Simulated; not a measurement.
Run report: BN, geometry relaxation (part 1 of 3)

- system: BN (P6₃/mmc, 4 atoms in the cell)
- method: DFT PBEsol, scalar-relativistic, plane waves, PAW, no spin polarisation

The structure derives from a Materials Project entry.

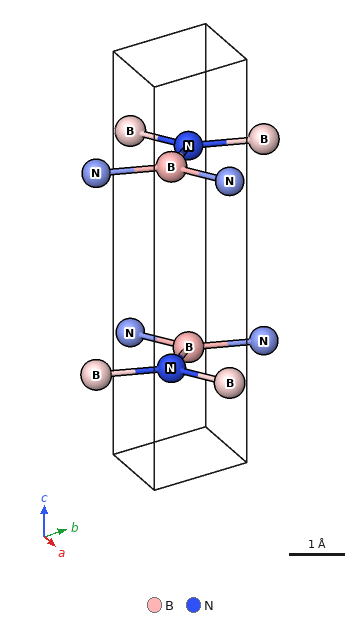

The structure as given in the input (ball-and-stick view of the cell of the calculation, seen slightly off an axis; neighbours outside the cell are drawn fainter). Near neighbours in the crystal (not all of them lie inside the picture): B has 3 N at 1.45 Å; N has 3 B at 1.45 Å.

### Results in brief

| quantity | value |
| --- | --- |
| outcome | converged |
| space group (tolerance 0.01 Å) | P6₃/mmc (194) |
| electrons treated | 16 |
| free energy | −1067.5586 eV |
| Fermi energy | 6.159 eV |
| gap on the k-point mesh | 4.28 eV |
| pressure | −0.02 GPa |
| final volume | 38.42 Å³ |
| largest force (length of the vector) at the end | under 0.001 eV/Å |
| final cell | a = 2.504 Å, b = 2.504 Å, c = 7.073 Å, α = 90.00°, β = 90.00°, γ = 120.00° |
| hardware | 1 thread of Arm Neoverse V2, 24 GiB of memory available, shared host |
| wall time | 26 s |
| peak memory | 0.31 GiB |

### Input file
```yaml
crystal:
  lattice:
    - [2.5124282281, 0.0, 0.0]
    - [-1.2562141141, 2.1758266707, 0.0]
    - [0.0, 0.0, 7.707265]
  atoms:
    - { symbol: B, position: [0.33333333, 0.66666667, 0.25] }
    - { symbol: B, position: [0.66666667, 0.33333333, 0.75] }
    - { symbol: "N", position: [0.33333333, 0.66666667, 0.75] }
    - { symbol: "N", position: [0.66666667, 0.33333333, 0.25] }
basis:
  ecutwfc: 420
kpoints:
  mp_grid: { grid: [12, 12, 4] }
hamiltonian:
  xc: pbesol
scf:
  occupations: { method: gaussian, width: 0.02 }
output:
  forces: true
  stress: true
  eigenvalues: true
relax:
  adjacent_minimum: "off"
  f_tol: 0.005
  max_steps: 80
  cell: { stress_tol: 0.05 }
```

Launched with:
```bash
dft run input.yaml --threads 1 --pin off --max-ram 2560MiB --backend cpu --events-out ev --progress --plain --runs-dir out
```

### Output
```
Engine: dft, aarch64-unknown-linux-gnu
Pseudopotentials: kind: paw
Pseudopotential: B, paw, valence charge 3, recommended cutoff 420 eV (normal), B.paw
Pseudopotential: N, paw, valence charge 5, recommended cutoff 420 eV (normal), N.paw
Functional definition: PBEsol
  exchange = pbesol_x
  correlation = pbesol_c
Crystal: 4 atoms, lattice volume = 42.133 Å³
Basis set: ecut = 420 eV, 811 PW (Γ), exchange–correlation on 36×36×108 points (8 copies of the dense FFT grid, shifted against one another)
Bands: 12, of which v1, the nominal top of the filled ones, is band 8 counted from 1 (7 counted from 0)
Symmetry: 24 space group operations
Space group: P63/mmc (ITA 194), of the structure as read, at distance tolerance 3.5e-5 Å
k-points: 57 of 576
Non-local potential: B, projectors of the file, l = 0: 2, l = 1: 2, l = 2: 1
Non-local potential: N, projectors of the file, l = 0: 2, l = 1: 2, l = 2: 1
PAW form: soft (Blöchl's): semilocal exchange-correlation on the pseudo side does not see the compensation charge
PAW frozen core: B, regenerated for the run's functional, and the local potential with it (the file was generated under x = pbe(κ = 0.804, μ = 0.2195149727645171), c = pbe(β = 0.06672455060314922))
PAW frozen core: N, regenerated for the run's functional, and the local potential with it (the file was generated under x = pbe(κ = 0.804, μ = 0.2195149727645171), c = pbe(β = 0.06672455060314922))
PAW one-centre angular grid: B, 110 points (default); XC on 64 Gauss nodes
PAW one-centre angular grid: N, 110 points (default); XC on 64 Gauss nodes
Initial density: superposition of atomic densities (neutral atoms: chi_scale 0, normalization atom), corrected by the library's trained network
Initial wavefunctions: pseudopotential atomic-orbital guess
Functional: x = pbesol(κ = 0.804, μ = 0.12345679012345678), c = pbesol(β = 0.046)
SCF iter   1: F=—  HF=-1067.556778 eV  |F-HF|=—  |Δ(HF+E_count)|=         —  Δρ=8.83e-3  dr2=2.56e-2  ethr=1.77e-3  ⟨swp⟩=6.5  Hψ=4288  notcnv=0
preconditioner: auto → none  [insulator: Δε(μ)=4.291 eV  Ē_g=15.337 eV  σ=0.020 eV  W_gap=1.00  n_scr=4 (ndim 8)  ℏωp=22.9 eV  f_vac=0.160  D(μ)=0.00/eV (n_scr^D=0)  ε∞_Penn≈3.2]
SCF iter   2: F=—  HF=-1067.551303 eV  |F-HF|=—  |Δ(HF+E_count)|=   5.47e-3  Δρ=3.14e-3  dr2=2.82e-3  ethr=1.60e-4  ⟨swp⟩=2.6  Hψ=1739  notcnv=0
SCF iter   3: F=—  HF=-1067.550706 eV  |F-HF|=—  |Δ(HF+E_count)|=   5.97e-4  Δρ=1.06e-3  dr2=1.63e-4  ethr=1.76e-5  ⟨swp⟩=2.1  Hψ=1277  notcnv=0
SCF iter   4: F=—  HF=-1067.550873 eV  |F-HF|=—  |Δ(HF+E_count)|=   1.67e-4  Δρ=1.15e-4  dr2=1.75e-6  ethr=1.02e-6  ⟨swp⟩=2.7  Hψ=1289  notcnv=0
SCF iter   5: F=—  HF=-1067.550839 eV  |F-HF|=—  |Δ(HF+E_count)|=   3.38e-5  Δρ=1.52e-5  dr2=3.07e-8  ethr=1.09e-8  ⟨swp⟩=2.4  Hψ=1076  notcnv=0
SCF iter   6: F=-1067.550840 eV  HF=-1067.550840 eV  |F-HF|=5.95e-10  |Δ(HF+E_count)|=   1.94e-7  Δρ=7.10e-7  dr2=1.55e-10  ethr=1.92e-10  ⟨swp⟩=2.4  Hψ=2600  notcnv=0
SCF 1 converged in 6 iterations: F = -1067.550840 eV  dr2 = 1.55e-10
  greatest PAW one-centre occupation: 0.794 electrons in one spin orbital (limit 2), on the N atom at site 3 (counted from 0), in its partial waves of l = 0
relax step   1: F+E_penalty+E_count = -1067.55083957 eV  Δ(F+E_penalty+E_count) = +0.000e0 eV  max|allowed force component| = 2.082e-16 eV/Å  Δτ_max = 0.0000 Å  P = -2.161 GPa  Ω = 42.133 Å³  (6 SCF iters, dr2 threshold 1.00e-7 eV, accepted)
Crystal: 4 atoms, lattice volume = 41.650 Å³
Initial density: handed on by an earlier stage of this run
Initial wavefunctions: those handed on with the density
iter 1 solved again at ethr=1.48e-5 eV; its pass at ethr=3.10e-3 eV (dr2=2.36e-3 eV) is discarded
SCF iter   1: F=—  HF=-1067.556137 eV  |F-HF|=—  |Δ(HF+E_count)|=         —  Δρ=1.92e-3  dr2=2.11e-3  ethr=1.48e-5  ⟨swp⟩=2.0  Hψ=5187  notcnv=0
preconditioner: auto → none  [insulator: Δε(μ)=4.422 eV  Ē_g=15.478 eV  σ=0.020 eV  W_gap=1.00  n_scr=4 (ndim 8)  ℏωp=23.0 eV  f_vac=0.144  D(μ)=0.00/eV (n_scr^D=0)  ε∞_Penn≈3.2]
SCF iter   2: F=—  HF=-1067.555470 eV  |F-HF|=—  |Δ(HF+E_count)|=   6.67e-4  Δρ=8.84e-4  dr2=2.31e-4  ethr=1.32e-5  ⟨swp⟩=2.1  Hψ=1268  notcnv=0
SCF iter   3: F=—  HF=-1067.555375 eV  |F-HF|=—  |Δ(HF+E_count)|=   9.49e-5  Δρ=2.35e-4  dr2=2.77e-5  ethr=1.44e-6  ⟨swp⟩=2.0  Hψ=1067  notcnv=0
SCF iter   4: F=—  HF=-1067.555373 eV  |F-HF|=—  |Δ(HF+E_count)|=   1.67e-6  Δρ=6.35e-5  dr2=8.00e-7  ethr=1.73e-7  ⟨swp⟩=2.7  Hψ=1140  notcnv=0
SCF iter   5: F=-1067.555374 eV  HF=-1067.555374 eV  |F-HF|=9.03e-9  |Δ(HF+E_count)|=   7.28e-7  Δρ=7.59e-6  dr2=1.59e-8  ethr=2.50e-9  ⟨swp⟩=5.6  Hψ=3446  notcnv=0
SCF 2 converged in 5 iterations: F = -1067.555374 eV  dr2 = 1.59e-8
relax step   2: F+E_penalty+E_count = -1067.55537400 eV  Δ(F+E_penalty+E_count) = -4.534e-3 eV  max|allowed force component| = 4.163e-16 eV/Å  Δτ_max = 0.0000 Å  P = -0.806 GPa  Ω = 41.650 Å³  energy of the carried Pulay correction = +1.672e-3 eV  (5 SCF iters, dr2 threshold 4.00e-7 eV, accepted)
Crystal: 4 atoms, lattice volume = 41.112 Å³
iter 1 solved again at ethr=1.44e-5 eV; its pass at ethr=3.10e-3 eV (dr2=2.31e-3 eV) is discarded
SCF iter   1: F=—  HF=-1067.558748 eV  |F-HF|=—  |Δ(HF+E_count)|=         —  Δρ=1.80e-3  dr2=1.98e-3  ethr=1.44e-5  ⟨swp⟩=2.0  Hψ=5156  notcnv=0
preconditioner: auto → none  [insulator: Δε(μ)=4.411 eV  Ē_g=15.522 eV  σ=0.020 eV  W_gap=1.00  n_scr=4 (ndim 8)  ℏωp=23.2 eV  f_vac=0.135  D(μ)=0.00/eV (n_scr^D=0)  ε∞_Penn≈3.2]
SCF iter   2: F=—  HF=-1067.558194 eV  |F-HF|=—  |Δ(HF+E_count)|=   5.55e-4  Δρ=8.76e-4  dr2=2.27e-4  ethr=1.24e-5  ⟨swp⟩=2.0  Hψ=1248  notcnv=0
SCF iter   3: F=—  HF=-1067.558120 eV  |F-HF|=—  |Δ(HF+E_count)|=   7.37e-5  Δρ=2.53e-4  dr2=3.14e-5  ethr=1.42e-6  ⟨swp⟩=2.0  Hψ=1053  notcnv=0
SCF iter   4: F=—  HF=-1067.558123 eV  |F-HF|=—  |Δ(HF+E_count)|=   2.57e-6  Δρ=7.22e-5  dr2=1.07e-6  ethr=1.96e-7  ⟨swp⟩=3.0  Hψ=1169  notcnv=0
SCF iter   5: F=-1067.558124 eV  HF=-1067.558124 eV  |F-HF|=7.16e-9  |Δ(HF+E_count)|=   1.08e-6  Δρ=6.95e-6  dr2=1.41e-8  ethr=2.50e-9  ⟨swp⟩=5.8  Hψ=3490  notcnv=0
SCF 3 converged in 5 iterations: F = -1067.558124 eV  dr2 = 1.41e-8
  greatest PAW one-centre occupation: 0.795 electrons in one spin orbital (limit 2), on the N atom at site 3 (counted from 0), in its partial waves of l = 0
relax step   3: F+E_penalty+E_count = -1067.55812365 eV  Δ(F+E_penalty+E_count) = -2.750e-3 eV  max|allowed force component| = 3.516e-16 eV/Å  Δτ_max = 0.0000 Å  P = +0.115 GPa  Ω = 41.112 Å³  energy of the carried Pulay correction = +3.610e-3 eV  (5 SCF iters, dr2 threshold 4.00e-7 eV, accepted)
Crystal: 4 atoms, lattice volume = 40.864 Å³
iter 1 solved again at ethr=2.39e-6 eV; its pass at ethr=3.10e-3 eV (dr2=3.82e-4 eV) is discarded
SCF iter   1: F=—  HF=-1067.559302 eV  |F-HF|=—  |Δ(HF+E_count)|=         —  Δρ=6.72e-4  dr2=2.88e-4  ethr=2.39e-6  ⟨swp⟩=2.0  Hψ=5175  notcnv=0
preconditioner: auto → none  [insulator: Δε(μ)=4.391 eV  Ē_g=15.519 eV  σ=0.020 eV  W_gap=1.00  n_scr=4 (ndim 8)  ℏωp=23.2 eV  f_vac=0.131  D(μ)=0.00/eV (n_scr^D=0)  ε∞_Penn≈3.2]
SCF iter   2: F=—  HF=-1067.559247 eV  |F-HF|=—  |Δ(HF+E_count)|=   5.52e-5  Δρ=3.62e-4  dr2=3.81e-5  ethr=1.80e-6  ⟨swp⟩=2.1  Hψ=1040  notcnv=0
SCF iter   3: F=—  HF=-1067.559210 eV  |F-HF|=—  |Δ(HF+E_count)|=   3.63e-5  Δρ=1.21e-4  dr2=6.31e-6  ethr=2.38e-7  ⟨swp⟩=2.4  Hψ=1146  notcnv=0
SCF iter   4: F=—  HF=-1067.559212 eV  |F-HF|=—  |Δ(HF+E_count)|=   1.70e-6  Δρ=3.09e-5  dr2=1.92e-7  ethr=3.95e-8  ⟨swp⟩=3.0  Hψ=1179  notcnv=0
SCF iter   5: F=-1067.559212 eV  HF=-1067.559212 eV  |F-HF|=3.21e-10  |Δ(HF+E_count)|=   2.17e-7  Δρ=2.33e-6  dr2=1.65e-9  ethr=9.23e-10  ⟨swp⟩=5.2  Hψ=3362  notcnv=0
SCF 4 converged in 5 iterations: F = -1067.559212 eV  dr2 = 1.65e-9
relax step   4: F+E_penalty+E_count = -1067.55921239 eV  Δ(F+E_penalty+E_count) = -1.089e-3 eV  max|allowed force component| = 4.256e-16 eV/Å  Δτ_max = 0.0000 Å  P = +0.187 GPa  Ω = 40.864 Å³  energy of the carried Pulay correction = +4.536e-3 eV  (5 SCF iters, dr2 threshold 1.48e-7 eV, accepted)
Crystal: 4 atoms, lattice volume = 40.602 Å³
Basis set: ecut = 420 eV, 799 PW (Γ), exchange–correlation on 36×36×108 points (8 copies of the dense FFT grid, shifted against one another)
iter 1 solved again at ethr=2.18e-6 eV; its pass at ethr=3.10e-3 eV (dr2=3.50e-4 eV) is discarded
SCF iter   1: F=—  HF=-1067.560399 eV  |F-HF|=—  |Δ(HF+E_count)|=         —  Δρ=6.56e-4  dr2=2.46e-4  ethr=2.18e-6  ⟨swp⟩=2.2  Hψ=5307  notcnv=0
preconditioner: auto → none  [insulator: Δε(μ)=4.377 eV  Ē_g=15.521 eV  σ=0.020 eV  W_gap=1.00  n_scr=4 (ndim 8)  ℏωp=23.3 eV  f_vac=0.124  D(μ)=0.00/eV (n_scr^D=0)  ε∞_Penn≈3.3]
SCF iter   2: F=—  HF=-1067.560346 eV  |F-HF|=—  |Δ(HF+E_count)|=   5.26e-5  Δρ=3.74e-4  dr2=3.85e-5  ethr=1.54e-6  ⟨swp⟩=2.6  Hψ=1113  notcnv=0
SCF iter   3: F=—  HF=-1067.560353 eV  |F-HF|=—  |Δ(HF+E_count)|=   7.16e-6  Δρ=1.44e-4  dr2=8.34e-6  ethr=2.41e-7  ⟨swp⟩=2.4  Hψ=1142  notcnv=0
SCF iter   4: F=-1067.560355 eV  HF=-1067.560355 eV  |F-HF|=1.81e-7  |Δ(HF+E_count)|=   1.11e-6  Δρ=3.18e-5  dr2=2.05e-7  ethr=1.65e-9  ⟨swp⟩=3.9  Hψ=3521  notcnv=0
SCF 5 converged in 4 iterations: F = -1067.560355 eV  dr2 = 2.05e-7
relax step   5: F+E_penalty+E_count = -1067.56035475 eV  Δ(F+E_penalty+E_count) = -1.142e-3 eV  max|allowed force component| = 8.893e-16 eV/Å  Δτ_max = 0.0000 Å  P = -0.008 GPa  Ω = 40.602 Å³  energy of the carried Pulay correction = +5.542e-3 eV  (4 SCF iters, dr2 threshold 2.63e-7 eV, accepted)
Crystal: 4 atoms, lattice volume = 40.495 Å³
Basis set: ecut = 420 eV, 775 PW (Γ), exchange–correlation on 36×36×108 points (8 copies of the dense FFT grid, shifted against one another)
iter 1 solved again at ethr=4.45e-7 eV; its pass at ethr=3.10e-3 eV (dr2=7.11e-5 eV) is discarded
SCF iter   1: F=—  HF=-1067.560812 eV  |F-HF|=—  |Δ(HF+E_count)|=         —  Δρ=2.98e-4  dr2=5.24e-5  ethr=4.45e-7  ⟨swp⟩=2.1  Hψ=5084  notcnv=0
preconditioner: auto → none  [insulator: Δε(μ)=4.371 eV  Ē_g=15.523 eV  σ=0.020 eV  W_gap=1.00  n_scr=4 (ndim 8)  ℏωp=23.3 eV  f_vac=0.122  D(μ)=0.00/eV (n_scr^D=0)  ε∞_Penn≈3.3]
SCF iter   2: F=—  HF=-1067.560774 eV  |F-HF|=—  |Δ(HF+E_count)|=   3.82e-5  Δρ=1.68e-4  dr2=7.68e-6  ethr=3.27e-7  ⟨swp⟩=2.1  Hψ=1025  notcnv=0
SCF iter   3: F=—  HF=-1067.560775 eV  |F-HF|=—  |Δ(HF+E_count)|=   1.41e-6  Δρ=5.99e-5  dr2=1.41e-6  ethr=4.80e-8  ⟨swp⟩=2.5  Hψ=1194  notcnv=0
SCF iter   4: F=—  HF=-1067.560775 eV  |F-HF|=—  |Δ(HF+E_count)|=   6.55e-7  Δρ=1.34e-5  dr2=3.62e-8  ethr=8.83e-9  ⟨swp⟩=3.0  Hψ=1183  notcnv=0
SCF iter   5: F=—  HF=-1067.560775 eV  |F-HF|=—  |Δ(HF+E_count)|=   4.54e-8  Δρ=1.03e-6  dr2=3.09e-10  ethr=2.26e-10  ⟨swp⟩=2.8  Hψ=1123  notcnv=0
SCF iter   6: F=-1067.560775 eV  HF=-1067.560775 eV  |F-HF|=2.50e-12  |Δ(HF+E_count)|=  1.58e-10  Δρ=2.05e-7  dr2=1.09e-11  ethr=1.00e-12  ⟨swp⟩=4.9  Hψ=2483  notcnv=0
SCF 6 converged in 6 iterations: F = -1067.560775 eV  dr2 = 1.09e-11
relax step   6: F+E_penalty+E_count = -1067.56077485 eV  Δ(F+E_penalty+E_count) = -4.201e-4 eV  max|allowed force component| = 5.921e-16 eV/Å  Δτ_max = 0.0000 Å  P = -0.011 GPa  Ω = 40.495 Å³  energy of the carried Pulay correction = +5.950e-3 eV  (6 SCF iters, accepted)
Basis set: ecut = 420 eV, 775 PW (Γ), exchange–correlation on 36×36×100 points (8 copies of the dense FFT grid, shifted against one another)
Initial wavefunctions: pseudopotential atomic-orbital guess (no wavefunctions were taken with the density)
iter 1 solved again at ethr=1.41e-7 eV; its pass at ethr=3.10e-3 eV (dr2=2.25e-5 eV) is discarded
SCF iter   1: F=—  HF=-1067.556217 eV  |F-HF|=—  |Δ(HF+E_count)|=         —  Δρ=2.28e-4  dr2=2.69e-6  ethr=1.41e-7  ⟨swp⟩=3.1  Hψ=6132  notcnv=0
preconditioner: auto → none  [insulator: Δε(μ)=4.369 eV  Ē_g=15.521 eV  σ=0.020 eV  W_gap=1.00  n_scr=4 (ndim 8)  ℏωp=23.3 eV  f_vac=0.125  D(μ)=0.00/eV (n_scr^D=0)  ε∞_Penn≈3.3]
SCF iter   2: F=—  HF=-1067.556214 eV  |F-HF|=—  |Δ(HF+E_count)|=   3.48e-6  Δρ=1.11e-4  dr2=6.69e-7  ethr=1.68e-8  ⟨swp⟩=2.0  Hψ=1047  notcnv=0
SCF iter   3: F=—  HF=-1067.556217 eV  |F-HF|=—  |Δ(HF+E_count)|=   3.41e-6  Δρ=3.59e-5  dr2=2.06e-7  ethr=4.18e-9  ⟨swp⟩=2.0  Hψ=1128  notcnv=0
SCF iter   4: F=—  HF=-1067.556217 eV  |F-HF|=—  |Δ(HF+E_count)|=   1.95e-7  Δρ=3.81e-6  dr2=1.46e-9  ethr=1.29e-9  ⟨swp⟩=2.0  Hψ=1135  notcnv=0
SCF iter   5: F=-1067.556217 eV  HF=-1067.556217 eV  |F-HF|=2.50e-11  |Δ(HF+E_count)|=   4.53e-9  Δρ=3.56e-7  dr2=1.45e-11  ethr=1.00e-12  ⟨swp⟩=3.2  Hψ=2950  notcnv=0
SCF 7 converged in 5 iterations: F = -1067.556217 eV  dr2 = 1.45e-11
```
